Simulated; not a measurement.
# LiF (Fm-3m): Cr_Li, q = 0, part 2 of 2

One charge state (0) of a substitutional impurity in LiF (Fm-3m), run in a cell of 54 host atoms with 1 Li taken out and 1 Cr put in.

Plane-wave PAW DFT, PBEsol; relaxation and single points of a defect supercell.

So far: Starting point; Geometry, PBEsol.

In doubt: warnings of the run leave room for a lower electronic state (step 2), so energies may not be the lowest and differences between runs may mislead.

### 2. Geometry, PBEsol (continued)

Level of this step: plane-wave PAW DFT, PBEsol; relaxation of all atoms of a defect supercell; PAW set soft_1.

The steps of the relaxation:

| step | energy less that of the first step (eV) | largest force component (eV/Å) |
| --- | --- | --- |
| 1 | 0.0000 | 2.1719 |
| 2 | -0.5485 | 1.1206 |
| 3 | -0.6139 | 0.6299 |
| 4 | -0.8346 | 0.0852 |
| 5 | -0.8263 | 0.2034 |
| 6 | -0.8427 | 0.0456 |
| 7 | -0.8439 | 0.0446 |
| 8 | -0.8461 | 0.0160 |
| 9 | -0.8466 | 0.0072 |

Relaxation step 5 was tried and not accepted.

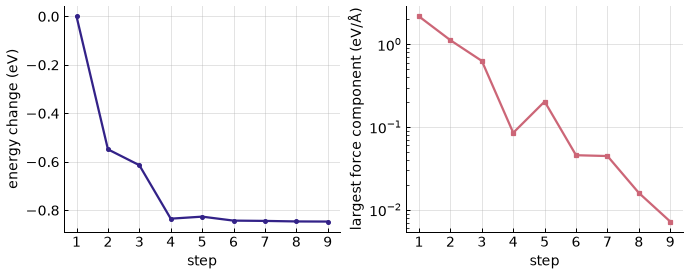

Energy and largest force along the relaxation.

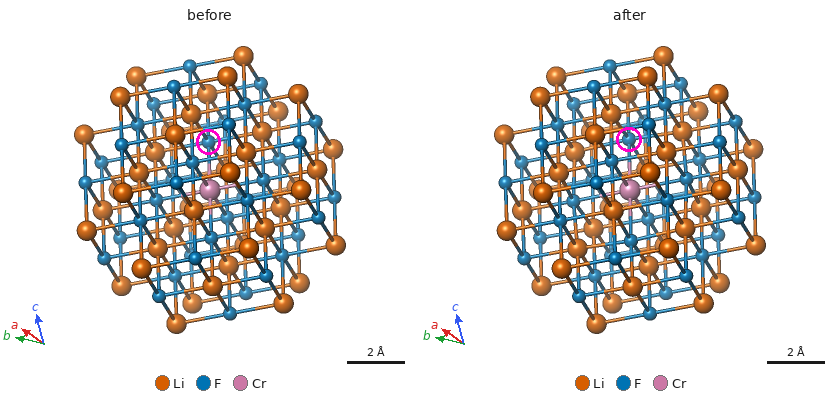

Before and after: the atoms that start within 5 Å of the centre. F46, which moves most, is ringed if it is among them.

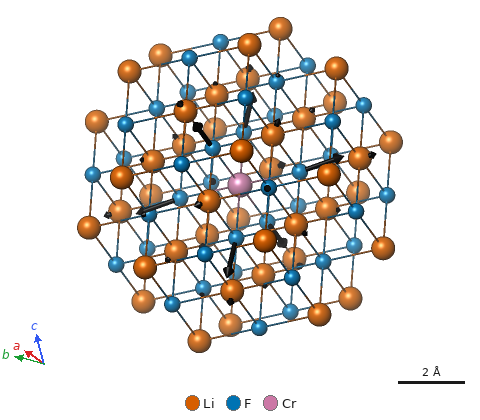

Displacements in the relaxation from the typed sites near the centre, exaggerated, the mean shift taken out; the longest in the cell stands for 0.12 Å.

The atoms that moved most (Å, from the sites as typed, ahead of the random displacement, the mean shift of all atoms taken out):

| atom | dx | dy | dz | length |
| --- | --- | --- | --- | --- |
| F46 | -0.001 | 0.116 | -0.016 | 0.117 |
| F32 | 0.001 | -0.115 | 0.016 | 0.117 |
| F28 | 0.001 | 0.016 | -0.115 | 0.116 |
| F50 | -0.001 | -0.016 | 0.115 | 0.116 |
| F34 | 0.110 | 0.000 | -0.001 | 0.110 |
| F44 | -0.110 | 0.000 | 0.001 | 0.110 |
| Li21 | 0.014 | -0.015 | 0.014 | 0.025 |
| Li13 | -0.013 | -0.014 | 0.014 | 0.024 |

The largest force component ends at 0.0072 eV/Å, within the tolerance of 0.02 eV/Å. The energy fell by 0.85 eV, counted from the randomly displaced start.

Neighbours of Cr51 at the end:

| atom | distance (Å) |
| --- | --- |
| F34 | 2.113 |
| F44 | 2.113 |
| F50 | 2.118 |
| F28 | 2.119 |
| F46 | 2.119 |
| F32 | 2.119 |
| Li39 | 2.845 |
| Li15 | 2.845 |
| Li33 | 2.845 |
| Li53 | 2.845 |
| Li49 | 2.845 |
| Li45 | 2.846 |
| Li47 | 2.850 |
| Li37 | 2.850 |
| Li35 | 2.853 |
| Li9 | 2.853 |

### 3. Levels and charges at this geometry

The relaxed structure is kept and the sampling changed to a 2×2×2 shifted mesh. This run also reports how far each state near the gap is spread, and the spin density at the nuclei.

The sampling is now a 2×2×2 shifted mesh.

q0_M1.point/input.yaml reads:

```yaml
crystal:
  checkpoint: "../q0_M1.relax.run"
  host: checkpoint
basis:
  ecutwfc: 420
  xc_grid: 2
hamiltonian:
  xc: pbesol
  pseudopotentials: { kind: paw, paw: { folder: soft_1 }, xc_functional: pbe }
kpoints:
  mp_grid: { grid: [2, 2, 2], shift: [0.5, 0.5, 0.5] }
magnetization:
  spin_polarized: true
  initial_magnetization: 1
  spin_locking: { lock_magnetization: hard }
scf:
  occupations: { method: fermi_dirac, width: 0.01 }
  max_iter: 80
output:
  forces: true
  eigenvalues: true
  charged_corrections:
    epsilon: 2.09
    static_epsilon: 9.46
    defect_position: [0.666667, 0.666667, 0.333333]
  eigenstates: { localisation: true }
  populations: true
  efg: {}
checkpoint:
  read: "../q0_M1.relax.run"
  write: "../q0_M1.point.run"
  compress: false
  write_wavefunctions: false
  write_every: 100000
```

On the command line:

```
$ dft run input.yaml --threads 4 --pin off --max-ram 7536MiB --backend cpu --events-out ev --progress --plain --runs-dir out
```

Numbers of over 12 decimals in the logs are rounded to 6 here.

Log:

```text
[...]
crystal.checkpoint: the structure is that of <dir>, a `relax` run, at its step 9: its result, under pbesol at a charge of 0 e; 54 atoms read, 1 with a starting moment; crystal.structure_sha256 for this input is
[...]
Crystal: 54 atoms, lattice volume = 434.138 Å³
Basis set: ecut = 420 eV, 8441 PW (Γ), exchange–correlation on 120×120×120 points (8 copies of the dense FFT grid, shifted against one another)
Bands: 195, of which v1, the nominal top of the filled ones, is band 141 counted from 1 (140 counted from 0)
Symmetry: 1 space group operations
[...]
k-points: 4 of 8 (time reversal used)
[...]
Starting moments: Σ|m| = 1 μB on 1 of 54 sites; this step starts from the density that it was given
[...]
iter 1 solved again at ethr=7.31e-7 eV; its pass at ethr=3.10e-3 eV (dr2=2.05e-3 eV) is discarded
[...]
SCF iter  34: F=-30315.421143 eV  HF=-30315.421164 eV  |F-HF|=2.09e-5  |Δ(HF+E_count)|=   8.88e-6  Δρ=2.43e-4 (↑2.43e-4 ↓2.24e-4)  dr2=1.80e-4  dr2_m=6.88e-5  M=1.000 μB ∫|m|=1.345 μB  ethr=1.00e-12  ⟨swp⟩=4.8  Hψ=6707  notcnv=0
[...]
iteration 34: the SCF's residuals had fallen too slowly under its mixing. It goes on by minimising its free energy, and can end on another state than longer mixing would; [...]
SCF iter  35: F=—  HF=-30315.421456 eV  |F-HF|=—  |Δ(HF+E_count)|=   2.92e-4  Δρ=6.39e-5 (↑3.08e-5 ↓6.39e-5)  dr2=4.41e-6  dr2_m=7.95e-6  M=1.000 μB ∫|m|=1.332 μB  ethr=1.00e-12  ⟨swp⟩=5.4  Hψ=12217  notcnv=0
[...]
SCF iter  40: F=-30315.421825 eV  HF=-30315.421825 eV  |F-HF|=1.09e-9  |Δ(HF+E_count)|=    0.00e0  Δρ=8.29e-7 (↑7.22e-7 ↓8.29e-7)  dr2=3.23e-9  dr2_m=1.39e-9  M=1.000 μB ∫|m|=1.362 μB  ethr=1.00e-12  ⟨swp⟩=1.0  Hψ=5168  notcnv=0
SCF 1 converged in 40 iterations: F = -30315.421825 eV  dr2 = 3.23e-9
[...]
SCF converged after 40 iterations
Stability not told: the SCF's own minimisation came to no verdict on its close, and a probe of this close did not settle it; the lowest value that the minimisation read is 6.9e-2 (residual 9.0e-2): no lower mode is shown, and none is ruled out
Magnetization: 1.0000 μB (141.0000 up, 140.0000 down)
Absolute magnetization: 1.5428 μB (∫|ρ↑−ρ↓|, with the PAW one-centre terms)
[...]
Per-site moments (μB) at R_I (Å): [(-0.000129633, 0.788178), (6.314286036164603e-5, 0.820726), (-1.120878649512501e-6, 0.824344), [... 51 left out ...]
Free energy (F): -30315.421825 eV
[...]
Internal energy: -30315.421825 eV  (E = F + TS)
E sigma→0 (E₀):  -30315.421825 eV
Fermi energy:    9.473434 (↑ 9.453702, ↓ 9.473434) eV
[...]
--- Forces (eV/Å), atoms counted from 1 ---
  atom   1  Li     0.00197136    -0.00054476     0.00129764
  atom   2  F     -0.00315758    -0.00136994     0.00210452
  [... 12 atoms left out ...]
  atom  15  Li    -0.00056547     0.00418086     0.00498947
  [... 12 atoms left out ...]
  atom  28  F     -0.00631297    -0.01140523    -0.02718394
  [... 3 atoms left out ...]
  atom  32  F     -0.00670082    -0.02611793    -0.01258792
  [... 1 atom left out ...]
  atom  34  F      0.04082636     0.00500965     0.00626356
  [... 9 atoms left out ...]
  atom  44  F     -0.04000522    -0.00529126    -0.00650158
  atom  45  Li    -0.00040043     0.00182922    -0.00140418
  atom  46  F      0.00690932     0.02648876     0.01242136
  [... 3 atoms left out ...]
  atom  50  F      0.00589887     0.01145441     0.02818387
  atom  51  Cr    -0.00122213    -0.00077917    -0.00136356
  [... 1 atom left out ...]
  atom  53  Li     0.00054623     0.00270513    -0.00140717
  [... 1 atom left out ...]
  max |Σ_I F_I| component: 2.19e-6 eV/Å
--- PAW observables at the nuclei: V_zz in 10²¹ V/m², potentials from the cell's mean, atoms counted from 1 ---
  [... 28 lines on atoms farther from the defect left out ...]
  atom  15  Li V_zz =    +0.022456   η = 0.7243   by run symmetry: allowed
            electrostatic potential = -167.011600 V   contact ρ = 92.993545 e/Å³   contact ρ_s (e/Å³): all electrons -0.001160, valence -0.001145
  [... 24 lines on atoms farther from the defect left out ...]
  atom  28  F  V_zz =    +3.533682   η = 0.2719   by run symmetry: allowed
[...]
atom  32  F  V_zz =    +3.523545   η = 0.2772   by run symmetry: allowed
[...]
atom  34  F  V_zz =    +3.533440   η = 0.2940   by run symmetry: allowed
[...]
atom  44  F  V_zz =    +3.532514   η = 0.2939   by run symmetry: allowed
[...]
atom  45  Li V_zz =    +0.016759   η = 0.0724   by run symmetry: allowed
[...]
atom  46  F  V_zz =    +3.523771   η = 0.2777   by run symmetry: allowed
[...]
atom  50  F  V_zz =    +3.534565   η = 0.2720   by run symmetry: allowed
[...]
atom  51  Cr V_zz =    +5.616135   η = 0.0697   by run symmetry: allowed
[...]
atom  53  Li V_zz =    +0.016962   η = 0.0947   by run symmetry: allowed
[...]
--- Band table (eV; the first three rows and the last of 8) ---
[...]
[... further k-points left out ...]
--- Löwdin populations: 54 sites ---
  site symbol       q [e]    m [muB]
     0     Li      2.2206    -0.0001
     1      F      7.7196    -0.0000
  [... 12 atoms left out ...]
    14     Li      2.2183     0.0002
  [... 12 atoms left out ...]
    27      F      7.6546     0.0019
  [... 3 atoms left out ...]
    31      F      7.6547     0.0024
  [... 1 atom left out ...]
    33      F      7.6537     0.0031
  [... 9 atoms left out ...]
    43      F      7.6537     0.0031
    44     Li      2.2177     0.0004
    45      F      7.6547     0.0024
  [... 3 atoms left out ...]
    49      F      7.6546     0.0019
    50     Cr     13.6527     0.9807
  [... 1 atom left out ...]
    52     Li      2.2177     0.0004
  [... 1 atom left out ...]
  spilling = 0.005758 (of n_electrons = 281.000000)
```

The job ended after 9.2 min (4 threads of Arm Neoverse V1, shared host; peak memory 2.9 GiB; 36 min of CPU time).

Under PBEsol at a 2×2×2 shifted mesh the largest force component on this structure is 0.04 eV/Å.

States next to the filling edge at the first k-point, on the run's own zero (eigenstates.tsv). The participation number counts the atoms that a state is spread over, of 54; bands count from 0.

```
spin  band  energy (eV)  occupation  participation  largest share on  share
down   134        1.270        1.00           22.1               F24   0.08
down   135        1.273        1.00           20.9               F12   0.07
down   136        1.369        1.00           25.4               F38   0.05
down   137        1.373        1.00           25.1               F38   0.05
down   138        9.171        1.00            1.5              Cr51   0.81
down   139        9.184        1.00            1.5              Cr51   0.81
down   140        9.757        0.00            1.5              Cr51   0.80
down   141       10.365        0.00           35.9              Cr51   0.09
down   142       10.610        0.00            1.5              Cr51   0.82
down   143       10.614        0.00            1.5              Cr51   0.82
down   144       11.481        0.00           43.8                F6   0.05
  up   135        1.273        1.00           21.0               F12   0.07
  up   136        1.367        1.00           25.0               F38   0.05
  up   137        1.373        1.00           25.1               F38   0.05
  up   138        7.912        1.00            1.4              Cr51   0.84
  up   139        8.763        1.00            1.5              Cr51   0.82
  up   140        8.767        1.00            1.5              Cr51   0.82
  up   141       10.156        0.00            1.5              Cr51   0.82
  up   142       10.160        0.00            1.4              Cr51   0.83
  up   143       10.261        0.00           29.4              Cr51   0.11
  up   144       11.426        0.00           44.0                F6   0.05
  up   145       11.907        0.00           47.8              Cr51   0.03
```

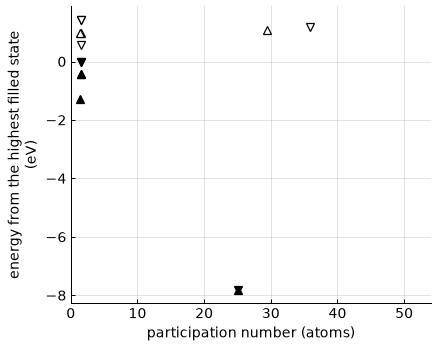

States next to the filling edge at the first k-point: energy against spread. Filled marks are occupied, open marks empty; triangles up and down are the spins.

Under PBEsol at the first k-point of a 2×2×2 shifted mesh, the highest filled state is spin down, spread over 2 of 54 atoms, and the lowest empty one, 0.57 eV above it, is spin down, spread over 2 of 54 atoms.

Valence electrons by atom (Löwdin), nearest atoms first, with the excess over far atoms of the same element, which can also hold differences between inequivalent host sites (the log counts sites from 0):

```csv
atom,distance from the centre (Å),electrons,excess
Cr51,0.01,13.653,-
F44,2.11,7.654,-0.066
F46,2.11,7.655,-0.065
F34,2.12,7.654,-0.066
F50,2.12,7.655,-0.065
F28,2.12,7.655,-0.065
F32,2.12,7.655,-0.065
Li15,2.84,2.218,-0.002
```

The largest moments in the atoms' spheres: Cr51 0.74, F34 0.00, F44 0.00, F46 0.00, F32 0.00, F50 0.00 μB.

Contact couplings A = (2/3) μ0 ge μB gN μN ρs / (2S h), for each element's most abundant magnetic isotope:

| atom | isotope | distance from the centre (Å) | contact spin density (e/Å³) | A (MHz) |
| --- | --- | --- | --- | --- |
| F28 | 19F | 2.12 | -0.0637 | -39.7 |
| F50 | 19F | 2.12 | -0.0637 | -39.7 |
| Cr51 | 53Cr | 0.01 | -0.939 | 35.2 |
| F46 | 19F | 2.11 | -0.0453 | -28.2 |
| F32 | 19F | 2.12 | -0.0452 | -28.2 |
| F34 | 19F | 2.12 | -0.0373 | -23.2 |
| F44 | 19F | 2.11 | -0.0373 | -23.2 |
| F16 | 19F | 3.46 | 0.0134 | 8.3 |
| F8 | 19F | 3.45 | 0.0134 | 8.3 |
| F52 | 19F | 3.47 | -0.00463 | -2.9 |

### 4. Results

```
charge                                                                 : 0
total moment                                                           : 1.00 μB, locked in the input
energy over the lowest state of this charge, uncorrected               : 1.42 eV
energy gained in the first finished relaxation of this state as set up : 0.85 eV, from the randomly displaced start
largest displacement from the ideal sites                              : 0.12 Å
neighbours of Cr51                                                     : F 2.11, F 2.11, F 2.12, F 2.12, F 2.12, F 2.12 Å
move of Cr51 off its site                                              : 0.00 Å
highest filled state at the first k-point                              : spin down, spread over 2 of 54 atoms
lowest empty state at the first k-point                                : 0.57 eV above it, spin down, spread over 2 of 54 atoms
largest moment in an atom's sphere                                     : 0.74 μB on Cr51
largest contact hyperfine coupling                                     : -40 MHz (19F, F28)
```

**Reading.** At charge 0 the cell relaxes by 0.85 eV from its start (a figure that depends in part on that start) in its first finished relaxation; after the last one (PBEsol) atoms stand up to 0.12 Å from the ideal sites; at the first k-point the highest filled state is spread over 2 of 54 atoms and the lowest empty one lies 0.57 eV above it. Another run of this charge, with another spin or start, lies 1.42 eV lower under PBEsol at a 2×2×2 shifted mesh, so this is not the ground state. The energy fell by 0.847 eV from the randomly displaced start; against the sites as typed, F46 ends farthest off, by 0.12 Å, once the mean shift is taken out. Limits: the images are only 8.5 Å apart; PBEsol makes the gap too small and tends to spread out bound carriers.

[Logs are printed without paths, hosts, clocks, repeated set-up lines and the standing remarks that a program may print on its own settings, such as how far it seeks lower states.]

[Hosts, paths, dates, database ids (printed as entryN), source tags and the programs' standing remarks are cut or masked in the printed files.]

[A defect's name tells the site on which it was built; relaxed atoms can leave that site.]

[For some hosts the program warned that the k-mesh of the response run may be too coarse for force constants and the static dielectric constant; such warnings are not shown here.]
